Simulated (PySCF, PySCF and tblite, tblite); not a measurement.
# C₄H₈O: conformers and averaged spectra, part 2 of 2

PySCF and tblite. Atoms count from 0. The steps go on from the part before.

## 8. Couplings, conformer 2: B3LYP/6-31G*+pcJ-1

What the job is given:

```
{"job": {"xc": "B3LYP", "basis": {"default": "6-31G*", "H": "pcJ-1"}, "nuclei": ["H", "F", "P", "Si", "B"], "kind": "j"}, "charge": 0, "multiplicity": 1}
C     -0.369194     1.330212     0.210883
C      0.209542     0.049394    -0.392888
C     -0.808703    -1.090409    -0.329367
C      1.433896    -0.347454     0.387478
O      2.542836    -0.450630    -0.053281
H     -0.639529     1.171718     1.252925
H     -1.260625     1.628382    -0.335705
H      0.354815     2.140030     0.159861
H      0.498872     0.229050    -1.432588
H     -1.705636    -0.818102    -0.880472
H     -1.085972    -1.296092     0.702604
H     -0.396847    -1.997601    -0.765256
H      1.222157    -0.548011     1.458078
```

The log of the run:

```text
coarse grid: 10392 points
cycle   1  E = -232.3619036593  dE =  5.024e-01  |g| = 8.243e-01  |ddm| = 2.919e+00
cycle   2  E = -231.8938231753  dE =  4.681e-01  |g| = 1.726e+00  |ddm| = 2.219e+00
cycle   3  E = -232.4969728683  dE = -6.031e-01  |g| = 2.018e-01  |ddm| = 1.709e+00
cycle   4  E = -232.5063228667  dE = -9.350e-03  |g| = 7.131e-02  |ddm| = 2.325e-01
cycle   5  E = -232.5075142248  dE = -1.191e-03  |g| = 1.258e-02  |ddm| = 6.477e-02
cycle   6  E = -232.5075487662  dE = -3.454e-05  |g| = 3.936e-03  |ddm| = 1.188e-02
cycle   7  E = -232.5075521947  dE = -3.429e-06  |g| = 7.778e-04  |ddm| = 4.185e-03
final grid: 99016 points
cycle   8  E = -232.4670811648  dE = -2.937e-05  |g| = 7.244e-03  |ddm| = 1.991e-02
cycle   9  E = -232.4670620670  dE =  1.910e-05  |g| = 1.188e-02  |ddm| = 1.433e-02
cycle  10  E = -232.4670928317  dE = -3.076e-05  |g| = 2.530e-03  |ddm| = 9.964e-03
cycle  11  E = -232.4670941075  dE = -1.276e-06  |g| = 1.878e-04  |ddm| = 1.927e-03
cycle  12  E = -232.4670941148  dE = -7.216e-09  |g| = 8.503e-05  |ddm| = 2.645e-04
cycle  13  E = -232.4670941165  dE = -1.768e-09  |g| = 1.288e-05  |ddm| = 8.141e-05
cycle  14  E = -232.4670941166  dE = -3.860e-11  |g| = 2.951e-06  |ddm| = 1.474e-05
converged SCF energy = -232.4670941166

Indirect spin-spin couplings (Hz)
  i      j    bonds     total        FC       PSO       DSO        SD
  5 H    6 H    2    -14.235   -13.740     2.097    -2.591         -
  5 H    7 H    2    -13.500   -13.008     2.095    -2.586         -
  5 H    8 H    3     13.058    13.948     1.931    -2.820         -
  5 H    9 H    4     -0.481    -0.300     0.425    -0.606         -
  5 H   10 H    4      0.172    -0.224    -0.867     1.263         -
  5 H   11 H    4     -0.728    -0.249     1.138    -1.617         -
  5 H   12 H    4      0.291    -0.181    -0.916     1.388         -
  6 H    7 H    2    -14.217   -13.694     2.143    -2.666         -
  6 H    8 H    3      3.339     3.419     0.333    -0.413         -
  6 H    9 H    4      0.272    -0.099    -0.859     1.229         -
  6 H   10 H    4     -0.482    -0.300     0.428    -0.611         -
  6 H   11 H    4     -0.594    -0.118     1.104    -1.580         -
  6 H   12 H    4     -0.707    -0.273     1.134    -1.568         -
  7 H    8 H    3      3.755     3.803     0.280    -0.328         -
  7 H    9 H    4     -0.591    -0.115     1.105    -1.581         -
  7 H   10 H    4     -0.731    -0.251     1.137    -1.616         -
  7 H   11 H    4      2.561     3.074     1.332    -1.845         -
  7 H   12 H    4     -0.185    -0.056     0.393    -0.522         -
  8 H    9 H    3      3.323     3.404     0.335    -0.416         -
  8 H   10 H    3     13.057    13.946     1.931    -2.820         -
  8 H   11 H    3      3.771     3.818     0.279    -0.325         -
  8 H   12 H    3      5.168     6.156     1.834    -2.822         -
  9 H   10 H    2    -14.231   -13.736     2.097    -2.591         -
  9 H   11 H    2    -14.211   -13.688     2.143    -2.666         -
  9 H   12 H    4     -0.708    -0.274     1.133    -1.567         -
 10 H   11 H    2    -13.493   -13.002     2.095    -2.587         -
 10 H   12 H    4      0.291    -0.183    -0.918     1.391         -
 11 H   12 H    4     -0.186    -0.056     0.395    -0.524         -
```

Wall time 12 s (1 thread of Arm Neoverse V1, shared host).

Key values: HOMO -6.79 eV, LUMO -0.57 eV; dipole 2.65 D.

## 9. The ensemble: properties at KT3/pcSseg-1 in chloroform

What the job is given:

```
{"job": {"study": "conf", "smiles": "CC(C)C=O", "search": {"seed": 638, "n_embed": 60, "ff_keep": 14, "window": 3.0, "nmax": 10, "temps": [150, 200, 250, 298.15, 400], "t_ref": 298.15, "order": 0.002}, "level": {"nmr": {"xc": "KT3", "basis": "pcSseg-1", "solvent": "chloroform"}, "sp": {"xc": "B3LYP", "basis": "def2-TZVP", "solvent": "chloroform"}, "j": {"xc": "B3LYP", "basis": {"default": "6-31G*", "H": "pcJ-1"}, "nuclei": ["H", "F", "P", "Si", "B"]}}, "kind": "conf"}, "charge": 0, "multiplicity": 1}
C      1.406298    -0.170095     0.031678
C     -0.053324     0.085425     0.390317
C     -0.982933    -0.974609    -0.204068
C     -0.496639     1.455602    -0.054087
O      0.205276     2.306179    -0.520915
H      1.734284    -1.129667     0.423127
H      2.036291     0.613859     0.443843
H      1.530071    -0.170853    -1.048622
H     -0.170492     0.073178     1.482405
H     -0.718660    -1.958284     0.175737
H     -0.892023    -0.989109    -1.287841
H     -2.019923    -0.771755     0.054336
H     -1.582613     1.630616     0.096362
```

The log of the run:

```text
conformer  sym    E(xTB)   E(DFT)   G(298.15 K)  weight  dipole/D
    1     C1      0.243    0.000    0.000   0.7794    3.384
    2     Cs      0.000    0.223    0.748   0.2206    3.505

mean shielding (ppm) by class
class atoms           150 K      200 K      250 K   298.15 K      400 K
  0 C  0,2          167.779    167.738     167.71     167.69    167.663
  1 C  1            138.305    138.303    138.302    138.302    138.301
  2 C  3              -12.5    -12.514    -12.523    -12.529    -12.538
  3 O  4           -258.281   -258.358   -258.411   -258.448   -258.501
  4 H  5,6,7         30.611      30.61      30.61     30.609     30.609
  5 H  8             29.408     29.418     29.425      29.43     29.437
  6 H  12            21.866     21.882     21.892       21.9      21.91
```

Wall time 79 s (1 thread of Arm Neoverse V1, shared host). This counts the runs that the step sums up.

The search (ETKDG and KDG, MMFF94s, GFN2-xTB) embedded 60 structures, kept 2 distinct ones after the force field and 2 after xTB; 2 were carried on (window 3.0 kcal/mol at the search's own energies). Energies: B3LYP/def2-TZVP in chloroform with D3(BJ).

The conformers at 298 K:

```csv
no.,group,mirror pair,ΔE xTB,ΔE DFT,ΔG,weight (%),μ (D),C0–C1–C3–O4 (°),"A, B, C (GHz)"
1,C1,yes,0.24,0.00,0.00,77.9,3.38,-6,"7.69, 4.10, 2.98"
2,Cs,no,0.00,0.22,0.75,22.1,3.50,-120,"7.80, 3.76, 2.84"
```

Energies in kcal/mol. ΔG holds xTB vibrations and rotation, symmetry numbers and mirror pairs.

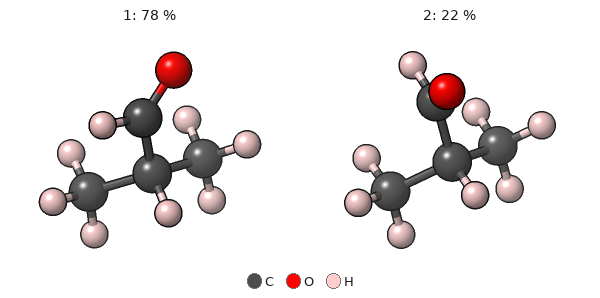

Conformers, most populated first.

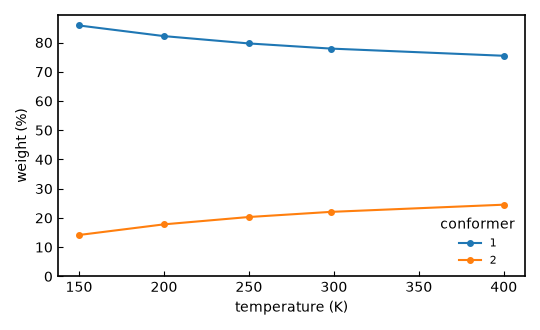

Weights against temperature.

Other ways of weighting, at the same temperature:

```csv
scheme,1,2,mean μ (D)
DFT free energy,78,22,3.41
"DFT energy, symmetry counted",74,26,3.42
DFT energy alone,59,41,3.43
"xTB energy, symmetry counted",57,43,3.44
xTB free energy,62,38,3.43
lowest conformer only,100,0,3.38
equal weights,50,50,3.44
conformers found from three starts alone,100,0,3.38
```

Shifts against references run at the same level (¹H TMS 31.75, ¹³C TMS 185.3 ppm of shielding), by class of atoms, at 298 K:

```csv
atoms,environment,no. 1,no. 2,average,measured
C3,aldehyde carbonyl carbon,197.8,198.1,197.8,–
C1,sp3 CH α to a carbonyl,47.0,47.0,47.0,41.1
"C0, C2",methyl carbon,17.4,18.5,17.6,15.5
H12,hydrogen on an aldehyde carbonyl carbon,9.94,9.52,9.85,–
H8,hydrogen on an sp3 CH α to a carbonyl,2.38,2.10,2.32,2.39
"H5, H6, H7 and 3 more",hydrogen on a methyl carbon,1.13,1.15,1.14,1.13
O4,aldehyde oxygen,-258.0 (σ),-260.1 (σ),-258.4 (σ),–
```

Measured: solution, not stated per compound (mostly CDCl3 or CCl4); Pretsch, Buehlmann, Badertscher, Structure Determination of Organic Compounds, 4th ed. (2009).

Couplings (Hz, B3LYP/6-31G*+pcJ-1; one pair named for each class), from conformers that hold 100 % of the weight:

```csv
pair,bonds,no. 1,no. 2,average
H5–H6,2,-13.9,-14.0,-13.9
H5–H8,3,7.2,6.7,7.1
H8–H12,3,0.0,5.2,1.1
```

Effective distances for nuclear Overhauser effects, ⟨r⁻⁶⟩^(−1/6) over all pairs of two classes (Å): H8···H12 2.59; H5···H8 2.60; H5···H12 3.02.

## 10. Shieldings, conformer 1: B97-2/pcSseg-1 in acetonitrile

What the job is given:

```
{"job": {"xc": "B97-2", "basis": "pcSseg-1", "solvent": "acetonitrile", "grid": 1, "kind": "nmr", "pop": false}, "charge": 0, "multiplicity": 1}
C      1.406298    -0.170095     0.031678
C     -0.053324     0.085425     0.390317
C     -0.982933    -0.974609    -0.204068
C     -0.496639     1.455602    -0.054087
O      0.205276     2.306179    -0.520915
H      1.734284    -1.129667     0.423127
H      2.036291     0.613859     0.443843
H      1.530071    -0.170853    -1.048622
H     -0.170492     0.073178     1.482405
H     -0.718660    -1.958284     0.175737
H     -0.892023    -0.989109    -1.287841
H     -2.019923    -0.771755     0.054336
H     -1.582613     1.630616     0.096362
```

The log of the run:

```text
final grid: 45680 points
cycle   1  E = -232.2404710851  dE =  4.787e-01  |g| = 7.671e-01  |ddm| = 2.989e+00
cycle   2  E = -231.9663865835  dE =  2.741e-01  |g| = 1.417e+00  |ddm| = 1.714e+00
cycle   3  E = -232.3524116928  dE = -3.860e-01  |g| = 1.422e-01  |ddm| = 1.280e+00
cycle   4  E = -232.3569727632  dE = -4.561e-03  |g| = 4.475e-02  |ddm| = 1.432e-01
cycle   5  E = -232.3574401351  dE = -4.674e-04  |g| = 8.018e-03  |ddm| = 4.042e-02
cycle   6  E = -232.3574536081  dE = -1.347e-05  |g| = 2.558e-03  |ddm| = 6.963e-03
cycle   7  E = -232.3574549589  dE = -1.351e-06  |g| = 5.056e-04  |ddm| = 2.457e-03
cycle   8  E = -232.3574550042  dE = -4.523e-08  |g| = 1.480e-04  |ddm| = 5.722e-04
cycle   9  E = -232.3574550091  dE = -4.931e-09  |g| = 3.121e-05  |ddm| = 1.274e-04
cycle  10  E = -232.3574550093  dE = -2.068e-10  |g| = 5.301e-06  |ddm| = 4.120e-05
converged SCF energy = -232.3574550093

GIAO shielding tensors (ppm)
atom      isotropic    diamagn.    paramagn.     s11        s22        s33       span
  0 C      170.395     247.881     -77.486    160.229    167.140    183.816     23.587
  1 C      140.511     250.900    -110.388    113.209    143.063    165.262     52.053
  2 C      168.989     248.475     -79.485    156.031    164.673    186.263     30.232
  3 C      -26.347     248.968    -275.316   -119.867    -46.714     87.539    207.406
  4 O     -277.070     401.216    -678.286   -830.981   -377.528    377.299   1208.280
  5 H       30.821      30.439       0.382     26.562     29.141     36.759     10.197
  6 H       30.349      30.603      -0.254     26.248     27.894     36.904     10.657
  7 H       31.151      31.213      -0.063     27.996     28.790     36.666      8.670
  8 H       29.360      31.595      -2.235     24.885     28.917     34.277      9.392
  9 H       30.382      30.376       0.006     26.454     28.625     36.067      9.613
 10 H       31.081      30.914       0.167     27.005     29.425     36.813      9.809
 11 H       30.042      30.250      -0.208     26.027     27.394     36.706     10.679
 12 H       21.776      28.780      -7.004     19.224     20.206     25.898      6.674
```

Run time: 6.7 s. Hardware: 1 thread of Arm Neoverse V1, shared host.

In short: HOMO -7.13 eV, LUMO -0.63 eV; dipole 3.55 D.

## 11. Single-point energy, conformer 1: PBE/pcseg-1 in acetonitrile

Changed since step 10:

```diff
@@ -1,2 +1,2 @@
-{"job": {"xc": "B97-2", "basis": "pcSseg-1", "solvent": "acetonitrile", "grid": 1, "kind": "nmr", "pop": false}, "charge": 0, "multiplicity": 1}
+{"job": {"xc": "PBE", "basis": "pcseg-1", "solvent": "acetonitrile", "kind": "sp"}, "charge": 0, "multiplicity": 1}
 C      1.406298    -0.170095     0.031678
```

The log of the run:

```text
coarse grid: 10392 points
cycle   1  E = -231.9305170876  dE =  3.944e-01  |g| = 7.849e-01  |ddm| = 3.391e+00
cycle   2  E = -231.3953768084  dE =  5.351e-01  |g| = 1.770e+00  |ddm| = 2.623e+00
cycle   3  E = -232.0439055740  dE = -6.485e-01  |g| = 2.962e-01  |ddm| = 2.075e+00
cycle   4  E = -232.0644230828  dE = -2.052e-02  |g| = 5.924e-02  |ddm| = 3.180e-01
cycle   5  E = -232.0651933531  dE = -7.703e-04  |g| = 1.891e-02  |ddm| = 7.067e-02
cycle   6  E = -232.0652772825  dE = -8.393e-05  |g| = 5.534e-03  |ddm| = 2.575e-02
cycle   7  E = -232.0652844693  dE = -7.187e-06  |g| = 9.232e-04  |ddm| = 6.214e-03
final grid: 99016 points
cycle   8  E = -232.1208340850  dE =  1.157e-05  |g| = 1.885e-02  |ddm| = 3.198e-02
cycle   9  E = -232.1204766889  dE =  3.574e-04  |g| = 4.569e-02  |ddm| = 5.421e-02
cycle  10  E = -232.1209051036  dE = -4.284e-04  |g| = 6.001e-03  |ddm| = 4.135e-02
cycle  11  E = -232.1209131091  dE = -8.006e-06  |g| = 3.727e-04  |ddm| = 5.118e-03
cycle  12  E = -232.1209131405  dE = -3.131e-08  |g| = 1.425e-04  |ddm| = 5.928e-04
cycle  13  E = -232.1209131454  dE = -4.902e-09  |g| = 1.894e-05  |ddm| = 1.301e-04
cycle  14  E = -232.1209131454  dE = -7.867e-11  |g| = 7.334e-06  |ddm| = 2.697e-05
converged SCF energy = -232.1209131454
```

Run time: 4.1 s. Hardware: 1 thread of Arm Neoverse V1, shared host.

This run: HOMO -5.80 eV, LUMO -1.73 eV; dipole 3.36 D.

## 12. Shieldings, conformer 2: B97-2/pcSseg-1 in acetonitrile

What the job is given:

```
{"job": {"xc": "B97-2", "basis": "pcSseg-1", "solvent": "acetonitrile", "grid": 1, "kind": "nmr", "pop": false}, "charge": 0, "multiplicity": 1}
C     -0.369194     1.330212     0.210883
C      0.209542     0.049394    -0.392888
C     -0.808703    -1.090409    -0.329367
C      1.433896    -0.347454     0.387478
O      2.542836    -0.450630    -0.053281
H     -0.639529     1.171718     1.252925
H     -1.260625     1.628382    -0.335705
H      0.354815     2.140030     0.159861
H      0.498872     0.229050    -1.432588
H     -1.705636    -0.818102    -0.880472
H     -1.085972    -1.296092     0.702604
H     -0.396847    -1.997601    -0.765256
H      1.222157    -0.548011     1.458078
```

The log of the run:

```text
final grid: 45680 points
cycle   1  E = -232.2411805227  dE =  4.752e-01  |g| = 7.637e-01  |ddm| = 2.971e+00
cycle   2  E = -231.9762002280  dE =  2.650e-01  |g| = 1.403e+00  |ddm| = 1.556e+00
cycle   3  E = -232.3509555989  dE = -3.748e-01  |g| = 1.452e-01  |ddm| = 1.136e+00
cycle   4  E = -232.3557840961  dE = -4.828e-03  |g| = 4.424e-02  |ddm| = 1.414e-01
cycle   5  E = -232.3562395095  dE = -4.554e-04  |g| = 8.558e-03  |ddm| = 3.833e-02
cycle   6  E = -232.3562552726  dE = -1.576e-05  |g| = 2.480e-03  |ddm| = 7.199e-03
cycle   7  E = -232.3562564989  dE = -1.226e-06  |g| = 4.683e-04  |ddm| = 2.174e-03
cycle   8  E = -232.3562565370  dE = -3.808e-08  |g| = 1.487e-04  |ddm| = 5.124e-04
cycle   9  E = -232.3562565420  dE = -5.059e-09  |g| = 2.468e-05  |ddm| = 1.208e-04
cycle  10  E = -232.3562565421  dE = -1.293e-10  |g| = 4.637e-06  |ddm| = 3.134e-05
converged SCF energy = -232.3562565421

GIAO shielding tensors (ppm)
atom      isotropic    diamagn.    paramagn.     s11        s22        s33       span
  0 C      168.602     248.219     -79.617    155.745    163.771    186.289     30.545
  1 C      140.120     248.878    -108.758    121.468    132.399    166.494     45.026
  2 C      168.611     248.229     -79.618    155.759    163.798    186.275     30.515
  3 C      -27.047     250.574    -277.621   -122.123    -40.497     81.479    203.602
  4 O     -279.057     399.370    -678.427   -808.481   -373.410    344.720   1153.200
  5 H       30.567      30.694      -0.128     26.847     29.016     35.837      8.990
  6 H       30.538      30.220       0.318     26.871     28.361     36.382      9.511
  7 H       30.705      29.959       0.746     26.118     28.245     37.752     11.634
  8 H       29.680      32.370      -2.690     26.891     28.365     33.784      6.894
  9 H       30.536      30.219       0.318     26.869     28.362     36.378      9.510
 10 H       30.566      30.694      -0.129     26.848     29.013     35.837      8.989
 11 H       30.705      29.960       0.745     26.115     28.247     37.753     11.638
 12 H       22.178      29.467      -7.290     19.078     21.536     25.919      6.841
```

It took 7 s on 1 thread of Arm Neoverse V1, shared host.

Key values: HOMO -7.08 eV, LUMO -0.63 eV; dipole 3.65 D.

## 13. Single-point energy, conformer 2: PBE/pcseg-1 in acetonitrile

Changed since step 12:

```diff
@@ -1,2 +1,2 @@
-{"job": {"xc": "B97-2", "basis": "pcSseg-1", "solvent": "acetonitrile", "grid": 1, "kind": "nmr", "pop": false}, "charge": 0, "multiplicity": 1}
+{"job": {"xc": "PBE", "basis": "pcseg-1", "solvent": "acetonitrile", "kind": "sp"}, "charge": 0, "multiplicity": 1}
 C     -0.369194     1.330212     0.210883
```

The log of the run:

```text
coarse grid: 10392 points
cycle   1  E = -231.9306544119  dE =  3.909e-01  |g| = 7.807e-01  |ddm| = 3.370e+00
cycle   2  E = -231.4236143987  dE =  5.070e-01  |g| = 1.739e+00  |ddm| = 2.437e+00
cycle   3  E = -232.0408879396  dE = -6.173e-01  |g| = 3.014e-01  |ddm| = 1.893e+00
cycle   4  E = -232.0623330037  dE = -2.145e-02  |g| = 5.800e-02  |ddm| = 3.099e-01
cycle   5  E = -232.0630527283  dE = -7.197e-04  |g| = 2.051e-02  |ddm| = 6.721e-02
cycle   6  E = -232.0631550782  dE = -1.023e-04  |g| = 4.655e-03  |ddm| = 2.566e-02
cycle   7  E = -232.0631600030  dE = -4.925e-06  |g| = 7.973e-04  |ddm| = 4.864e-03
final grid: 99016 points
cycle   8  E = -232.1192251670  dE =  1.561e-05  |g| = 1.996e-02  |ddm| = 3.275e-02
cycle   9  E = -232.1187988031  dE =  4.264e-04  |g| = 4.959e-02  |ddm| = 5.424e-02
cycle  10  E = -232.1193054966  dE = -5.067e-04  |g| = 5.864e-03  |ddm| = 4.107e-02
cycle  11  E = -232.1193131264  dE = -7.630e-06  |g| = 4.483e-04  |ddm| = 4.855e-03
cycle  12  E = -232.1193131736  dE = -4.713e-08  |g| = 1.523e-04  |ddm| = 6.512e-04
cycle  13  E = -232.1193131792  dE = -5.648e-09  |g| = 1.954e-05  |ddm| = 1.419e-04
cycle  14  E = -232.1193131793  dE = -8.725e-11  |g| = 6.841e-06  |ddm| = 2.831e-05
converged SCF energy = -232.1193131793
```

It took 4.3 s on 1 thread of Arm Neoverse V1, shared host.

Key values: HOMO -5.74 eV, LUMO -1.72 eV; dipole 3.45 D.

## 14. Averages: properties at B97-2/pcSseg-1 in acetonitrile

What the job is given:

```
{"job": {"study": "conf", "smiles": "CC(C)C=O", "search": {"seed": 638, "n_embed": 60, "ff_keep": 14, "window": 3.0, "nmax": 10, "temps": [150, 200, 250, 298.15, 400], "t_ref": 298.15, "order": 0.002}, "level": {"nmr": {"xc": "B97-2", "basis": "pcSseg-1", "solvent": "acetonitrile", "grid": 1}, "sp": {"xc": "PBE", "basis": "pcseg-1", "solvent": "acetonitrile"}, "change": "B97-2/pcSseg-1; solvent acetonitrile; energies PBE/pcseg-1; grid level 1", "top": 4}, "kind": "conf"}, "charge": 0, "multiplicity": 1}
C      1.406298    -0.170095     0.031678
C     -0.053324     0.085425     0.390317
C     -0.982933    -0.974609    -0.204068
C     -0.496639     1.455602    -0.054087
O      0.205276     2.306179    -0.520915
H      1.734284    -1.129667     0.423127
H      2.036291     0.613859     0.443843
H      1.530071    -0.170853    -1.048622
H     -0.170492     0.073178     1.482405
H     -0.718660    -1.958284     0.175737
H     -0.892023    -0.989109    -1.287841
H     -2.019923    -0.771755     0.054336
H     -1.582613     1.630616     0.096362
```

The log of the run:

```text
conformer  sym    E(xTB)   E(DFT)   G(298.15 K)  weight  dipole/D
    1     C1      0.243    0.000    0.000   0.9314    3.362
    2     Cs      0.000    1.021    1.545   0.0686    3.454

mean shielding (ppm) by class
class atoms           150 K      200 K      250 K   298.15 K      400 K
  0 C  0,2           169.68    169.661    169.639    169.618    169.576
  1 C  1            140.507      140.5    140.492    140.484     140.47
  2 C  3            -26.355    -26.367    -26.382    -26.396    -26.422
  3 O  4           -277.092   -277.126   -277.167   -277.206   -277.281
  4 H  5,6,7         30.637     30.637     30.636     30.635     30.634
  5 H  8             29.364     29.369     29.376     29.382     29.394
  6 H  12            21.781     21.787     21.796     21.804     21.819
```

Wall time 22 s (1 thread of Arm Neoverse V1, shared host). This counts the runs that the step sums up.

Against the first level, at 298 K (shieldings, ppm; largest changes first):

```csv
atoms,KT3/pcSseg-1 in chloroform,B97-2/pcSseg-1 in acetonitrile,change
O4,-258.4,-277.2,-18.8
C3,-12.5,-26.4,-13.9
C1,138.3,140.5,+2.2
"C0, C2",167.7,169.6,+1.9
H12,21.90,21.80,-0.10
H8,29.43,29.38,-0.05
"H5, H6, H7 and 3 more",30.61,30.64,+0.03
```

Weights: from B3LYP/def2-TZVP in chloroform energies 1: 78 %, 2: 22 %; from PBE/pcseg-1 in acetonitrile energies 1: 93 %, 2: 7 % (with a dispersion term where the level has one and the same thermal terms, so they don't follow from the SCF energies alone). Times: 79 s and 22 s.

## 15. Results

What follows sums up all 2 parts.

| quantity | value |
| --- | --- |
| conformers | 2; the first in weight is no. 1 (C1), 78 % at 298 K |
| root-mean-square dipole | 3.41 D |
| averaged ¹³C shifts (KT3/pcSseg-1 in chloroform) | 197.8, 47.0, 17.6 ppm |
| averaged ¹H shifts (KT3/pcSseg-1 in chloroform) | 9.85, 2.32, 1.14 ppm |

In words: At 298 K conformer 1 holds 78 % of the ensemble (86 % at 150 K, 75 % at 400 K). xTB puts no. 2 lowest, DFT no. 1. Among conformers over 5 %, H12 differs by 0.42 ppm, while the average moves by 0.04 ppm from 150 to 400 K. Against 2 measured ¹³C shifts the average misses by 4.0 ppm, the leading conformer alone by 3.9 ppm. Against 2 measured ¹H shifts the average misses by 0.04 ppm, the leading conformer alone by 0.01 ppm. Vibration is missing from the shifts, so part of that gap is not the functional's. Among vicinal couplings, H8–H12 differs most between the conformers listed (0.0 for no. 1, 5.2 for no. 2; average 1.1 Hz). Between KT3/pcSseg-1 in chloroform and B97-2/pcSseg-1 in acetonitrile, O4 changes most, by 18.8 ppm of raw shielding; the energies behind both averages, dispersion terms included where typed, rank the same conformer first.
